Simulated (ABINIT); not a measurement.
# Band structure of BN

BN in the hexagonal space group P6₃mc, with a = 2.536 Å and c = 4.199 Å. The plot shows bands calculated in ABINIT with the PBEsol functional (a plane-wave cutoff of 980 eV). Dots are the computed points. Zero is the top of the valence band.

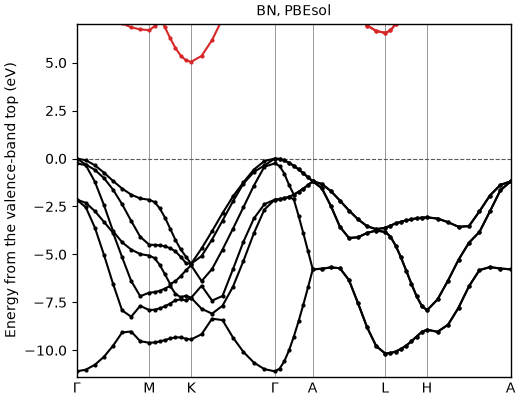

On the lines shown, the highest filled state is at Γ, the lowest empty one at K. The gap between them is 5.04 eV and indirect; the smallest vertical gap is 8.32 eV, between Γ and M (about 25 % of the way from Γ). The uppermost set of filled bands, six in number, spans 11.1 eV on these lines. Gaps from PBEsol tend to fall short of measured ones, often by a third or more.

Measured cost of this study's runs, whether or not they are used above (ABINIT, PBEsol, BN, 4 atoms, cutoff 36 Ha), all on 4 MPI ranks of Arm Neoverse V2, shared host:

| run | k-mesh | wall time |
| --- | --- | --- |
| SCF | 9×9×6 | 8 s |
| bands | – | 8.6 s |

Each time is that of one step. Some steps read the files of earlier runs, which need not all be listed here.
